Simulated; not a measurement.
# C3H6FN: single points with varied inputs, part 2 of 2

Gaussian basis; the settings change from run to run.

### Step 8. CAM-B3LYP/x2c-TZVPPall

Options: a grid of angular degree 47, a point charge of -1.00 e beside it, D4 dispersion.

in.yaml reads:

```yaml
crystal:
  periodic: [false, false, false]
  atoms:
    - {symbol: C, position_ang: [-0.462663, 0.647909, 1.170646]}
    - {symbol: C, position_ang: [-0.304649, 0.517850, -0.340253]}
    - {symbol: C, position_ang: [0.539929, -0.642382, -0.726925]}
    - {symbol: N, position_ang: [0.177195, -1.631404, -1.393419]}
    - {symbol: F, position_ang: [1.805654, -0.518788, -0.253745]}
    - {symbol: H, position_ang: [-1.080650, 1.514245, 1.411309]}
    - {symbol: H, position_ang: [0.504173, 0.774895, 1.659703]}
    - {symbol: H, position_ang: [-0.944298, -0.237925, 1.589551]}
    - {symbol: H, position_ang: [-1.270242, 0.391437, -0.829159]}
    - {symbol: H, position_ang: [0.162408, 1.422404, -0.743613]}
    - {symbol: H, position_ang: [0.938542, -2.295242, -1.523595]}
basis:
  gaussian: {orbitals: x2c-TZVPPall, final_grid: {core_spheres: 20, valence_spheres: 16, degree: 47}, point_charges: [{charge: -1.00, position_ang: [4.639, 0.546, 0.140]}]}
hamiltonian: {xc: {name: CAM-B3LYP}, dispersion: d4}
output: {forces: true}
```

The run is started by

```sh
$ dft run in.yaml --threads 4 --pin off --events-out ev --progress --plain --max-ram 10444MiB
```

Log:

```text
Functional definition: CAM-B3LYP
  name "CAM-B3LYP"
  cite "Yanai, Tew & Handy, Chem. Phys. Lett. 393, 51 (2004) doi:10.1016/j.cplett.2004.06.011"
  cite "Iikura, Tsuneda, Yanai & Hirao, J. Chem. Phys. 115, 3540 (2001) doi:10.1063/1.1383587"
  cite "Becke, Phys. Rev. A 38, 3098 (1988) doi:10.1103/PhysRevA.38.3098"
  cite "Lee, Yang & Parr, Phys. Rev. B 37, 785 (1988) doi:10.1103/PhysRevB.37.785"
  cite "Vosko, Wilk & Nusair, Can. J. Phys. 58, 1200 (1980) doi:10.1139/p80-159"
  parameter alpha = 0.19
  parameter beta = 0.46
  parameter omega = 0.33/bohr
  parameter ac = 0.81
  # Exact exchange under (alpha + beta erf(omega r))/r, Becke's under what is left of 1/r.
  exchange = (1 - alpha - beta)*b88_x + beta*b88_x_sr(omega) + alpha*exact_x + beta*exact_x_lr(omega)
  correlation = (1 - ac)*vwn5_c + ac*lyp_c
1205 factors; their error is unknown
309 factors; integrals over basis functions are off by at most 1.2e-5 eV
mean field evaluation 1: about -7412.1073 eV, gradient 6.4e1 eV
mean field evaluation 2: about -7410.6731 eV, gradient 6.9e1 eV
mean field evaluation 4: about -7420.1379 eV, gradient 3.2e0 eV
mean field evaluation 8: about -7420.1566 eV, gradient 1.1e-1 eV
mean field evaluation 16: about -7420.1503 eV, gradient 3.4e-4 eV
mean field -7420.15030304 eV, -272.6854940781 hartree, gradient 1.2e-5 eV, S^2 0.000000; 0 other end points of the search recorded, 0 dependent functions left out
the calculation of the forces begins
reference -7420.15042513 eV, -272.6854985648 hartree; 20, 20 occupied and 219, 219 virtual orbitals, 1205 factors
Total energy: -7420.29597056 eV, -272.6908472608 hartree
Relativity: scalar
Atom 0 at    -0.462663     0.647909     1.170646 Å, force     0.042558     0.030262     0.118175 eV/Å
Atom 1 at    -0.304649     0.517850    -0.340253 Å, force    -0.099420     0.135604    -0.131320 eV/Å
Atom 2 at     0.539929    -0.642382    -0.726925 Å, force     1.147659     0.070905     0.384697 eV/Å
Atom 3 at     0.177195    -1.631404    -1.393419 Å, force    -0.197171    -0.172135    -0.125801 eV/Å
Atom 4 at     1.805654    -0.518788    -0.253745 Å, force    -0.916541    -0.104436    -0.295807 eV/Å
Atom 5 at    -1.080650     1.514245     1.411309 Å, force     0.019802    -0.042869    -0.008957 eV/Å
Atom 6 at     0.504173     0.774895     1.659703 Å, force    -0.055530    -0.026803    -0.105249 eV/Å
Atom 7 at    -0.944298    -0.237925     1.589551 Å, force     0.021358     0.043353    -0.027434 eV/Å
Atom 8 at    -1.270242     0.391437    -0.829159 Å, force     0.031071     0.012676     0.047566 eV/Å
Atom 9 at     0.162408     1.422404    -0.743613 Å, force     0.003504    -0.126550     0.074503 eV/Å
Atom 10 at     0.938542    -2.295242    -1.523595 Å, force     0.019421     0.154783     0.061532 eV/Å
Dipole moment:     0.261310     0.281358     0.193895 e Å
```

It took 5.5 s on 4 threads of Arm Neoverse V1, shared host; peak memory 0.7 GiB.

Largest force 1.212 eV/Å, dipole 2.07 D.

### Step 9. revPBE/6-31G*

Set apart from the defaults: D3(BJ) with three-body dispersion.

in.yaml: that of step 8 with these lines changed.

```diff
@@ -15,4 +15,4 @@
 basis:
-  gaussian: {orbitals: x2c-TZVPPall, final_grid: {core_spheres: 20, valence_spheres: 16, degree: 47}, point_charges: [{charge: -1.00, position_ang: [4.639, 0.546, 0.140]}]}
-hamiltonian: {xc: {name: CAM-B3LYP}, dispersion: d4}
+  gaussian: {orbitals: "6-31G*"}
+hamiltonian: {xc: {name: revPBE}, dispersion: d3bjatm}
 output: {forces: true}
```

The command is unchanged.

Log:

```text
Functional definition: revPBE
  name "revPBE"
  cite "Zhang & Yang, Phys. Rev. Lett. 80, 890 (1998) doi:10.1103/PhysRevLett.80.890"
  cite "Perdew, Burke & Ernzerhof, Phys. Rev. Lett. 77, 3865 (1996) doi:10.1103/PhysRevLett.77.3865"
  parameter kappa = 1.245
  parameter beta = 0.06672455060314922
  exchange = pbe_x(kappa = kappa, mu = beta*pi^2/3)
  correlation = pbe_c(beta = beta)
1069 factors; their error is unknown
mean field evaluation 1: about -7403.3135 eV, gradient 6.8e1 eV
mean field evaluation 2: about -7382.7193 eV, gradient 1.1e2 eV
mean field evaluation 4: about -7413.1842 eV, gradient 6.4e0 eV
mean field evaluation 8: about -7413.2662 eV, gradient 3.3e-1 eV
mean field evaluation 16: about -7413.1874 eV, gradient 3.9e-4 eV
mean field -7413.18740186 eV, -272.4296121793 hartree, gradient 2.5e-5 eV, S^2 0.000000; 0 other end points of the search recorded, 0 dependent functions left out
the calculation of the forces begins
reference -7413.18742664 eV, -272.4296130902 hartree; 20, 20 occupied and 67, 67 virtual orbitals, 1069 factors
Total energy: -7413.69424347 eV, -272.4482382650 hartree
Atom 0 at    -0.462663     0.647909     1.170646 Å, force    -0.038666     0.058499     0.133578 eV/Å
Atom 1 at    -0.304649     0.517850    -0.340253 Å, force    -0.128942     0.094233    -0.099561 eV/Å
Atom 2 at     0.539929    -0.642382    -0.726925 Å, force     0.086299     0.715383     0.366077 eV/Å
Atom 3 at     0.177195    -1.631404    -1.393419 Å, force    -1.132516    -1.084901    -0.958278 eV/Å
Atom 4 at     1.805654    -0.518788    -0.253745 Å, force     1.071622     0.194853     0.478457 eV/Å
Atom 5 at    -1.080650     1.514245     1.411309 Å, force    -0.224155     0.309912     0.105673 eV/Å
Atom 6 at     0.504173     0.774895     1.659703 Å, force     0.345064     0.032302     0.159629 eV/Å
Atom 7 at    -0.944298    -0.237925     1.589551 Å, force    -0.161728    -0.312076     0.147911 eV/Å
Atom 8 at    -1.270242     0.391437    -0.829159 Å, force    -0.352696    -0.011101    -0.156939 eV/Å
Atom 9 at     0.162408     1.422404    -0.743613 Å, force     0.130183     0.329629    -0.126898 eV/Å
Atom 10 at     0.938542    -2.295242    -1.523595 Å, force     0.405537    -0.326732    -0.049650 eV/Å
Dipole moment:     0.053354     0.198147     0.152767 e Å
```

Wall time 0.85 s (4 threads of Arm Neoverse V1, shared host).

Largest force 1.838 eV/Å, dipole 1.23 D.

### Step 10. All runs side by side

| level | charge | multiplicity | geometry | functions | energy (eV) | time |
| --- | --- | --- | --- | --- | --- | --- |
| B3LYP/def2-mTZVPP | 0 | 3 | relaxed | 135 | -7413.023 | 2.5 s |
| rPW86-PBE/def2-TZVP | 0 | 1 | relaxed | 191 | -7429.571 | 4.1 s |
| B3LYP/def2-TZVPP | 0 | 1 | relaxed | 239 | -7418.971 | 2.6 s |
| r2SCAN0/6-31++G** | -1 | 2 | shaken | 131 | -7403.692 | 13 s |
| rPW86-PBE/cc-pVDZ | 0 | 1 | shaken | 100 | -7430.721 | 2 s |
| PBE0-DH/def2-TZVP | 0 | 1 | shaken | 191 | -7400.720 | 9 s |
| CAM-B3LYP/x2c-TZVPPall | 0 | 1 | relaxed, point charge | 239 | -7420.296 | 5.5 s |
| revPBE/6-31G* | 0 | 1 | relaxed | 87 | -7413.694 | 0.85 s |

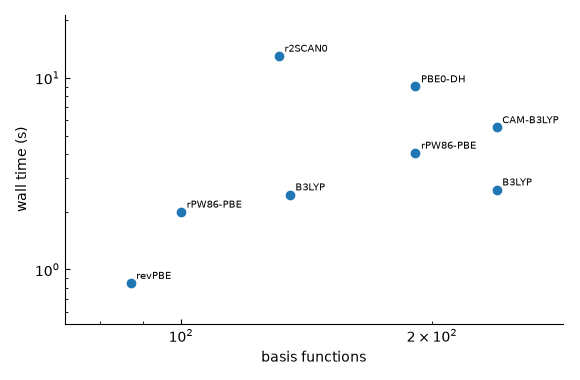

Wall time against the number of basis functions (shared host).

### Step 11. Results

The summary covers parts 1 to 2.

| quantity | value |
| --- | --- |
| runs | 8 |
| quickest | revPBE/6-31G*, 0.85 s |
| slowest | r2SCAN0/6-31++G**, 13 s |
| spread of total energies, same state and geometry | 15.9 eV |
| dipole, same state and geometry | 1.23 to 1.28 D |

r2SCAN0/6-31++G** took 15 times as long as revPBE/6-31G*. The jobs differ in tasks and options as well as level. Total energies at one charge and spin differ by 16 eV between levels, so only differences within one level mean anything. At the PBE0-D4/def2-TZVP geometry and in the same state, the sound runs without point charges leave forces up to 1.84 eV/Å (revPBE/6-31G*), against 22.5 eV/Å where the atoms were moved. At that geometry and state the dipole changes by 4 % between the lowest and highest value.
